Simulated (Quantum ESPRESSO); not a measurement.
# Magnetic state of MnGe from several starts

Wanted: the moments of MnGe and the energy of each order that was tried.

Program: Quantum ESPRESSO 7.5. Level of theory: PBE; plane waves with GBRV 1.5 PBE potentials, no spin-orbit coupling. Results are calculated unless marked as measured.

### 1. The structure

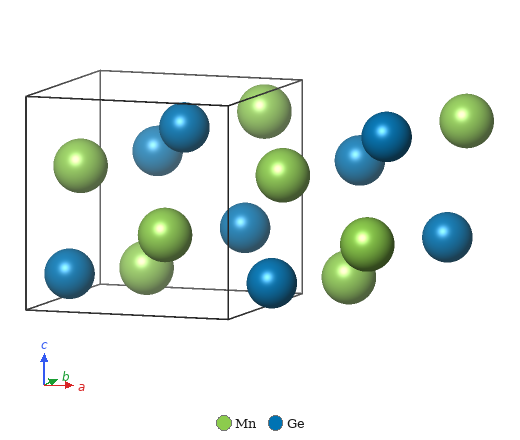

The starting structure, seen slightly off an axis (manganese green, germanium blue). 2×1×1 cells are drawn.

Structure file:

```cif
data_structure
_symmetry_space_group_name_H-M 'P2_13'
_symmetry_Int_Tables_number 198
_cell_length_a 4.7250
_cell_length_b 4.7250
_cell_length_c 4.7250
_cell_angle_alpha 90.000
_cell_angle_beta 90.000
_cell_angle_gamma 90.000
_cell_volume 105.49
loop_
_atom_site_label
_atom_site_type_symbol
_atom_site_symmetry_multiplicity
_atom_site_Wyckoff_symbol
_atom_site_fract_x
_atom_site_fract_y
_atom_site_fract_z
_atom_site_occupancy
Mn1 Mn 4 a 0.63711 0.13711 0.36289 1
Ge1 Ge 4 a 0.34236 0.84236 0.65764 1
```

The cell comes from Materials Project 2023-11-01, a database of computed structures, and need not be the stable phase.

### 2. Run 1 (ferro ++++)

The signs are those of the starting moments on the seeded atoms, the atoms that are given a moment.

The input, pw.in:

```
&CONTROL
  calculation = 'scf'
  prefix = 'pwscf'
  outdir = './tmp'
  pseudo_dir = './pseudo'
  disk_io = 'nowf'
/
&SYSTEM
  ibrav = 0
  celldm(1) = 8
  nat = 8
  ntyp = 2
  ecutwfc = 40
  ecutrho = 280
  nbnd = 79
  occupations = 'smearing'
  smearing = 'fd'
  degauss = 0.00367493
  nspin = 2
  starting_magnetization(1) = 0.2333
  starting_magnetization(2) = 0
/
&ELECTRONS
  conv_thr = 1.6d-08
  electron_maxstep = 150
  mixing_beta = 0.3
/
ATOMIC_SPECIES
Mn     54.9380 mn_pbe_v1.5.uspp.F.UPF
Ge     72.6300 ge_pbe_v1.4.uspp.F.UPF
CELL_PARAMETERS alat
   1.1161202151773    0.0000000000000    0.0000000000000
   0.0000000000000    1.1161202151773    0.0000000000000
   0.0000000000000    0.0000000000000    1.1161202151773
ATOMIC_POSITIONS crystal
Mn      0.6371118200    0.1371118200    0.3628881800
Mn      0.1371118200    0.3628881800    0.6371118200
Mn      0.3628881800    0.6371118200    0.1371118200
Mn      0.8628881800    0.8628881800    0.8628881800
Ge      0.3423633700    0.8423633700    0.6576366300
Ge      0.8423633700    0.6576366300    0.3423633700
Ge      0.6576366300    0.3423633700    0.8423633700
Ge      0.1576366300    0.1576366300    0.1576366300
K_POINTS automatic
8 8 8 0 0 0
```

Started as:

```
> OMP_NUM_THREADS=1 mpirun -n 4 pw.x -nk 4 -in pw.in > pw.out
```

The log of the run:

```text
Program PWSCF v.7.5 starts

     Message from routine setup:
     using ibrav=0 with symmetry is DISCOURAGED, use correct ibrav instead

     K-points division:     npool     =       4
     Subspace diagonalization in iterative solution of the eigenvalue problem:

     G-vector sticks info
     --------------------
     sticks:   dense  smooth     PW     G-vecs:    dense   smooth      PW
     Sum        1781    1005    301                56259    24303    3959

     Using Slab Decomposition

     bravais-lattice index     =            0
     lattice parameter (alat)  =       8.0000  a.u.
     unit-cell volume          =     711.8736 (a.u.)^3
     number of atoms/cell      =            8
     number of atomic types    =            2
     number of electrons       =       116.00
     number of Kohn-Sham states=           79
     kinetic-energy cutoff     =      40.0000  Ry
     charge density cutoff     =     280.0000  Ry
     scf convergence threshold =      1.6E-08
     mixing beta               =       0.3000
     number of iterations used =            8  plain     mixing
     Exchange-correlation=  SLA  PW   PBX  PBC
                           (   1   4   3   4   0   0   0)

     celldm(1)=   8.000000  celldm(2)=   0.000000  celldm(3)=   0.000000
     celldm(4)=   0.000000  celldm(5)=   0.000000  celldm(6)=   0.000000

     crystal axes: (cart. coord. in units of alat)
               a(1) = (   1.116120   0.000000   0.000000 )
               a(2) = (   0.000000   1.116120   0.000000 )
               a(3) = (   0.000000   0.000000   1.116120 )

     reciprocal axes: (cart. coord. in units 2 pi/alat)
               b(1) = (  0.895961  0.000000  0.000000 )
               b(2) = (  0.000000  0.895961  0.000000 )
               b(3) = (  0.000000  0.000000  0.895961 )

     PseudoPot. # 1 for Mn read from file:
     mn_pbe_v1.5.uspp.F.UPF
     Pseudo is Ultrasoft + core correction, Zval = 15.0
     Generated by new atomic code, or converted to UPF format
     Using radial grid of  859 points,  6 beta functions with:
                l(1) =   0
                l(2) =   0
                l(3) =   1
                l(4) =   1
                l(5) =   2
                l(6) =   2
     Q(r) pseudized with  8 coefficients,  rinner =    0.950   0.950   0.950
                                                       0.950   0.950

     PseudoPot. # 2 for Ge read from file:
     ge_pbe_v1.4.uspp.F.UPF
     Pseudo is Ultrasoft + core correction, Zval = 14.0
     Generated by new atomic code, or converted to UPF format
     Using radial grid of  873 points,  6 beta functions with:
                l(1) =   0
                l(2) =   0
                l(3) =   1
                l(4) =   1
                l(5) =   2
                l(6) =   2
     Q(r) pseudized with  8 coefficients,  rinner =    1.400   1.400   1.400
                                                       1.400   1.400

     atomic species   valence    mass     pseudopotential
     Mn               15.00    54.93800     Mn( 1.00)
     Ge               14.00    72.63000     Ge( 1.00)

     Starting magnetic structure
     atomic species   magnetization
     Mn              0.233
     Ge              0.000

     12 Sym. Ops. (no inversion) found ( 9 have fractional translation)

   Cartesian axes

     site n.     atom                  positions (alat units)
         1        Mn     tau(   1) = (   0.7110934   0.1530333   0.4050268  )
         2        Mn     tau(   2) = (   0.1530333   0.4050268   0.7110934  )
         3        Mn     tau(   3) = (   0.4050268   0.7110934   0.1530333  )
         4        Mn     tau(   4) = (   0.9630869   0.9630869   0.9630869  )
         5        Ge     tau(   5) = (   0.3821187   0.9401788   0.7340015  )
         6        Ge     tau(   6) = (   0.9401788   0.7340015   0.3821187  )
         7        Ge     tau(   7) = (   0.7340015   0.3821187   0.9401788  )
         8        Ge     tau(   8) = (   0.1759414   0.1759414   0.1759414  )

     number of k points=    45  Fermi-Dirac smearing, width (Ry)=  0.0037
                       cart. coord. in units 2pi/alat
        k(    1) = (   0.0000000   0.0000000   0.0000000), wk =   0.0019531
        k(    2) = (   0.0000000   0.0000000   0.1119951), wk =   0.0117188
        k(    3) = (   0.0000000   0.0000000   0.2239902), wk =   0.0117188
        k(    4) = (   0.0000000   0.0000000   0.3359853), wk =   0.0117188
        k(    5) = (   0.0000000   0.0000000  -0.4479804), wk =   0.0058594
        [... 40 further k-points ...]

     Dense  grid:    56259 G-vectors     FFT dimensions: (  48,  48,  48)

     Smooth grid:    24303 G-vectors     FFT dimensions: (  36,  36,  36)

     Check: negative core charge=   -0.000038
     Generating pointlists ...
     new r_m :   0.2350 (alat units)  1.8803 (a.u.) for type    1
     new r_m :   0.2350 (alat units)  1.8803 (a.u.) for type    2

     Initial potential from superposition of free atoms

     starting charge     113.9962, renormalised to     116.0000
     Starting wfcs are   88 randomized atomic wfcs

     Self-consistent Calculation

     iteration #  1     ecut=    40.00 Ry     beta= 0.30
     Davidson diagonalization with overlap
     ethr =  1.00E-02,  avg # of iterations =  3.6

     total energy              =   -1699.22618991 Ry
     estimated scf accuracy    <       1.91099831 Ry

     total magnetization       =     8.47 Bohr mag/cell
     absolute magnetization    =     9.96 Bohr mag/cell

     iteration #  2     ecut=    40.00 Ry     beta= 0.30
     Davidson diagonalization with overlap
     ethr =  1.65E-03,  avg # of iterations =  2.0

     total energy              =   -1699.39715627 Ry
     estimated scf accuracy    <       0.60977259 Ry

     total magnetization       =     8.80 Bohr mag/cell
     absolute magnetization    =    10.46 Bohr mag/cell

     iteration #  3     ecut=    40.00 Ry     beta= 0.30
     Davidson diagonalization with overlap
     ethr =  5.26E-04,  avg # of iterations =  1.7

     total energy              =   -1699.46591430 Ry
     estimated scf accuracy    <       0.16572211 Ry

     total magnetization       =     8.51 Bohr mag/cell
     absolute magnetization    =    10.19 Bohr mag/cell

     [... further iterations left out ...]

     iteration #  9     ecut=    40.00 Ry     beta= 0.30
     Davidson diagonalization with overlap
     ethr =  9.21E-08,  avg # of iterations =  1.5

     total energy              =   -1699.50193194 Ry
     estimated scf accuracy    <       0.00000123 Ry

     total magnetization       =     7.92 Bohr mag/cell
     absolute magnetization    =     9.42 Bohr mag/cell

     iteration # 10     ecut=    40.00 Ry     beta= 0.30
     Davidson diagonalization with overlap
     ethr =  1.06E-09,  avg # of iterations =  2.4

     total energy              =   -1699.50193267 Ry
     estimated scf accuracy    <       0.00000238 Ry

     total magnetization       =     7.92 Bohr mag/cell
     absolute magnetization    =     9.42 Bohr mag/cell

     iteration # 11     ecut=    40.00 Ry     beta= 0.30
     Davidson diagonalization with overlap
     ethr =  1.06E-09,  avg # of iterations =  2.1

     total energy              =   -1699.50193356 Ry
     estimated scf accuracy    <       0.00000003 Ry

     total magnetization       =     7.91 Bohr mag/cell
     absolute magnetization    =     9.41 Bohr mag/cell

     iteration # 12     ecut=    40.00 Ry     beta= 0.30
     Davidson diagonalization with overlap
     ethr =  2.54E-11,  avg # of iterations =  2.7

     Magnetic moment per site  (integrated on atomic sphere of radius R)
     atom   1 (R=0.235)  charge= 13.1803  magn=  2.0759
     atom   2 (R=0.235)  charge= 13.1803  magn=  2.0759
     atom   3 (R=0.235)  charge= 13.1803  magn=  2.0759
     atom   4 (R=0.235)  charge= 13.1803  magn=  2.0759
     atom   5 (R=0.235)  charge= 11.7858  magn= -0.0963
     atom   6 (R=0.235)  charge= 11.7858  magn= -0.0963
     atom   7 (R=0.235)  charge= 11.7858  magn= -0.0963
     atom   8 (R=0.235)  charge= 11.7858  magn= -0.0963

     End of self-consistent calculation

     [... lines left out ...]
     the Fermi energy is    16.4018 ev

!    total energy              =   -1699.50193371 Ry
     estimated scf accuracy    <          9.6E-09 Ry
     smearing contrib. (-TS)   =      -0.00219395 Ry
     internal energy E=F+TS    =   -1699.49973975 Ry

     The total energy is F=E-TS. E is the sum of the following terms:
     one-electron contribution =    -751.70033724 Ry
     hartree contribution      =     475.08909603 Ry
     xc contribution           =    -340.29994800 Ry
     ewald contribution        =   -1082.58855054 Ry

     total magnetization       =     7.91 Bohr mag/cell
     absolute magnetization    =     9.41 Bohr mag/cell

     convergence has been achieved in  12 iterations

=------------------------------------------------------------------------------=
   JOB DONE.
=------------------------------------------------------------------------------=
```

The job ended after 1.8 min (4 MPI ranks of Arm Neoverse V2, shared host; peak memory 0.75 GiB; 7.4 min of CPU time).

Spin moment in the atom's sphere by atom:

| atom | spin moment in the atom's sphere (μB) |
| --- | --- |
| Mn1 | 2.08 |
| Mn2 | 2.08 |
| Mn3 | 2.08 |
| Mn4 | 2.08 |
| Ge5 | -0.10 |
| Ge6 | -0.10 |
| Ge7 | -0.10 |
| Ge8 | -0.10 |

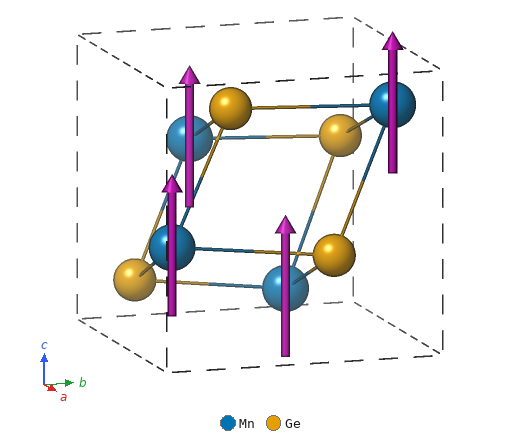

Spin moment in the atom's sphere as arrows, the longest 2.08 μB. Up and down stand for the sign. Arrows give size and sign along the axis of quantisation, drawn up and down the page.

This step gave:

```
smearing term TS       : 0.02985 eV
magnetization          : 7.914 μB
absolute magnetization : 9.408 μB
final state            : ferromagnetic
```

### 3. Run 2, typed as antiferro ++−−

Changes to pw.in since step 2:

```diff
@@ -11,6 +11,6 @@
   nat = 8
-  ntyp = 2
+  ntyp = 3
   ecutwfc = 40
   ecutrho = 280
-  nbnd = 79
+  nbnd = 72
   occupations = 'smearing'
@@ -20,3 +20,4 @@
   starting_magnetization(1) = 0.2333
-  starting_magnetization(2) = 0
+  starting_magnetization(2) = -0.2333
+  starting_magnetization(3) = 0
 /
@@ -28,3 +29,4 @@
 ATOMIC_SPECIES
-Mn     54.9380 mn_pbe_v1.5.uspp.F.UPF
+Mn1    54.9380 mn_pbe_v1.5.uspp.F.UPF
+Mn2    54.9380 mn_pbe_v1.5.uspp.F.UPF
 Ge     72.6300 ge_pbe_v1.4.uspp.F.UPF
@@ -35,6 +37,6 @@
 ATOMIC_POSITIONS crystal
-Mn      0.6371118200    0.1371118200    0.3628881800
-Mn      0.1371118200    0.3628881800    0.6371118200
-Mn      0.3628881800    0.6371118200    0.1371118200
-Mn      0.8628881800    0.8628881800    0.8628881800
+Mn1     0.6371118200    0.1371118200    0.3628881800
+Mn1     0.1371118200    0.3628881800    0.6371118200
+Mn2     0.3628881800    0.6371118200    0.1371118200
+Mn2     0.8628881800    0.8628881800    0.8628881800
 Ge      0.3423633700    0.8423633700    0.6576366300
```

The log of the run:

```text
[banner, memory and clock lines left out]
Program PWSCF v.7.5 starts

     Message from routine setup:
     using ibrav=0 with symmetry is DISCOURAGED, use correct ibrav instead

     bravais-lattice index     =            0
     lattice parameter (alat)  =       8.0000  a.u.
     unit-cell volume          =     711.8736 (a.u.)^3
     number of atoms/cell      =            8
     number of atomic types    =            3
     number of electrons       =       116.00
     number of Kohn-Sham states=           72
     kinetic-energy cutoff     =      40.0000  Ry
     charge density cutoff     =     280.0000  Ry
     scf convergence threshold =      1.6E-08
     mixing beta               =       0.3000
     number of iterations used =            8  plain     mixing
     Exchange-correlation=  SLA  PW   PBX  PBC
                           (   1   4   3   4   0   0   0)

     celldm(1)=   8.000000  celldm(2)=   0.000000  celldm(3)=   0.000000
     celldm(4)=   0.000000  celldm(5)=   0.000000  celldm(6)=   0.000000

     crystal axes: (cart. coord. in units of alat)
               a(1) = (   1.116120   0.000000   0.000000 )
               a(2) = (   0.000000   1.116120   0.000000 )
               a(3) = (   0.000000   0.000000   1.116120 )

     reciprocal axes: (cart. coord. in units 2 pi/alat)
               b(1) = (  0.895961  0.000000  0.000000 )
               b(2) = (  0.000000  0.895961  0.000000 )
               b(3) = (  0.000000  0.000000  0.895961 )

     PseudoPot. # 1 for Mn read from file:
     mn_pbe_v1.5.uspp.F.UPF
     Pseudo is Ultrasoft + core correction, Zval = 15.0

     PseudoPot. # 2 for Mn read from file:
     mn_pbe_v1.5.uspp.F.UPF
     Pseudo is Ultrasoft + core correction, Zval = 15.0

     PseudoPot. # 3 for Ge read from file:
     ge_pbe_v1.4.uspp.F.UPF
     Pseudo is Ultrasoft + core correction, Zval = 14.0

     atomic species   valence    mass     pseudopotential
     Mn1              15.00    54.93800     Mn( 1.00)
     Mn2              15.00    54.93800     Mn( 1.00)
     Ge               14.00    72.63000     Ge( 1.00)

     Starting magnetic structure
     atomic species   magnetization
     Mn1             0.233
     Mn2            -0.233
     Ge              0.000

      2 Sym. Ops. (no inversion) found ( 1 have fractional translation)

   Cartesian axes

     site n.     atom                  positions (alat units)
         1        Mn1    tau(   1) = (   0.7110934   0.1530333   0.4050268  )
         2        Mn1    tau(   2) = (   0.1530333   0.4050268   0.7110934  )
         3        Mn2    tau(   3) = (   0.4050268   0.7110934   0.1530333  )
         4        Mn2    tau(   4) = (   0.9630869   0.9630869   0.9630869  )
         5        Ge     tau(   5) = (   0.3821187   0.9401788   0.7340015  )
         6        Ge     tau(   6) = (   0.9401788   0.7340015   0.3821187  )
         7        Ge     tau(   7) = (   0.7340015   0.3821187   0.9401788  )
         8        Ge     tau(   8) = (   0.1759414   0.1759414   0.1759414  )

     number of k points=   170  Fermi-Dirac smearing, width (Ry)=  0.0037

     Number of k-points >= 100: set verbosity='high' to print them.

     Dense  grid:    56259 G-vectors     FFT dimensions: (  48,  48,  48)

     Smooth grid:    24303 G-vectors     FFT dimensions: (  36,  36,  36)

     Check: negative core charge=   -0.000038
     Generating pointlists ...
     new r_m :   0.2350 (alat units)  1.8803 (a.u.) for type    1
     new r_m :   0.2350 (alat units)  1.8803 (a.u.) for type    2
     new r_m :   0.2350 (alat units)  1.8803 (a.u.) for type    3

     Initial potential from superposition of free atoms

     starting charge     113.9962, renormalised to     116.0000
     Starting wfcs are   88 randomized atomic wfcs

     Self-consistent Calculation

     iteration #  1     ecut=    40.00 Ry     beta= 0.30
     Davidson diagonalization with overlap
     ethr =  1.00E-02,  avg # of iterations =  2.0

     total energy              =   -1699.21091308 Ry
     estimated scf accuracy    <       1.85018654 Ry

     total magnetization       =     0.00 Bohr mag/cell
     absolute magnetization    =    10.04 Bohr mag/cell

     iteration #  2     ecut=    40.00 Ry     beta= 0.30
     Davidson diagonalization with overlap
     ethr =  1.59E-03,  avg # of iterations =  2.0

     total energy              =   -1699.38089559 Ry
     estimated scf accuracy    <       0.52627176 Ry

     total magnetization       =    -0.00 Bohr mag/cell
     absolute magnetization    =    10.45 Bohr mag/cell

     [... further iterations left out ...]

     iteration # 16     ecut=    40.00 Ry     beta= 0.30
     Davidson diagonalization with overlap
     ethr =  8.55E-11,  avg # of iterations =  2.7

     total energy              =   -1699.47260085 Ry
     estimated scf accuracy    <       0.00000004 Ry

     total magnetization       =     0.00 Bohr mag/cell
     absolute magnetization    =     7.91 Bohr mag/cell

     iteration # 17     ecut=    40.00 Ry     beta= 0.30
     Davidson diagonalization with overlap
     ethr =  3.56E-11,  avg # of iterations =  2.1

     Magnetic moment per site  (integrated on atomic sphere of radius R)
     atom   1 (R=0.235)  charge= 13.1819  magn=  1.7661
     atom   2 (R=0.235)  charge= 13.1819  magn=  1.7661
     atom   3 (R=0.235)  charge= 13.1819  magn= -1.7656
     atom   4 (R=0.235)  charge= 13.1819  magn= -1.7656
     atom   5 (R=0.235)  charge= 11.7870  magn=  0.0025
     atom   6 (R=0.235)  charge= 11.7870  magn=  0.0025
     atom   7 (R=0.235)  charge= 11.7870  magn= -0.0025
     atom   8 (R=0.235)  charge= 11.7870  magn= -0.0025

     End of self-consistent calculation

     Number of k-points >= 100: set verbosity='high' to print the bands.

     the Fermi energy is    16.4301 ev

!    total energy              =   -1699.47260091 Ry
     estimated scf accuracy    <          3.5E-09 Ry
     smearing contrib. (-TS)   =      -0.00460691 Ry
     internal energy E=F+TS    =   -1699.46799400 Ry

     The total energy is F=E-TS. E is the sum of the following terms:
     one-electron contribution =    -751.68625157 Ry
     hartree contribution      =     474.98732415 Ry
     xc contribution           =    -340.18051605 Ry
     ewald contribution        =   -1082.58855054 Ry

     total magnetization       =     0.00 Bohr mag/cell
     absolute magnetization    =     7.91 Bohr mag/cell

     convergence has been achieved in  17 iterations
```

Elapsed: 8.1 min, on 4 MPI ranks; peak memory 1.7 GiB; 32 min of CPU time.

Spin moment in the atom's sphere by atom:

| atom | spin moment in the atom's sphere (μB) |
| --- | --- |
| Mn1 | 1.77 |
| Mn2 | 1.77 |
| Mn3 | -1.77 |
| Mn4 | -1.77 |
| Ge5 | 0.00 |
| Ge6 | 0.00 |
| Ge7 | 0.00 |
| Ge8 | 0.00 |

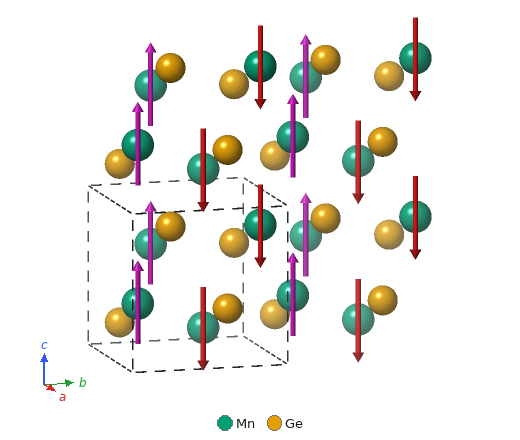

Spin moment in the atom's sphere as arrows, the longest 1.77 μB. Up and down stand for the sign. Arrows give size and sign along the axis of quantisation, drawn up and down the page. The two directions have two colours. 1×2×2 cells are drawn.

Read from the output:

```
smearing term TS       : 0.06268 eV
magnetization          : 0 μB
absolute magnetization : 7.912 μB
final state            : antiferromagnetic
```

(Part 1 of 2 ends here.)

[Logs and program files are shortened in this print: banners, set-up blocks, solver, clock and traceback lines can be left out without a mark of their own.]

[Logs are printed without paths, hosts, clocks, repeated set-up lines and the standing remarks that a program may print on its own settings, such as how far it seeks lower states.]

[Hosts, paths, dates, database ids (printed as entryN), source tags and the programs' standing remarks are cut or masked in the printed files.]

[Where a cell is said to come from a database of computed structures, the database is the Materials Project.]
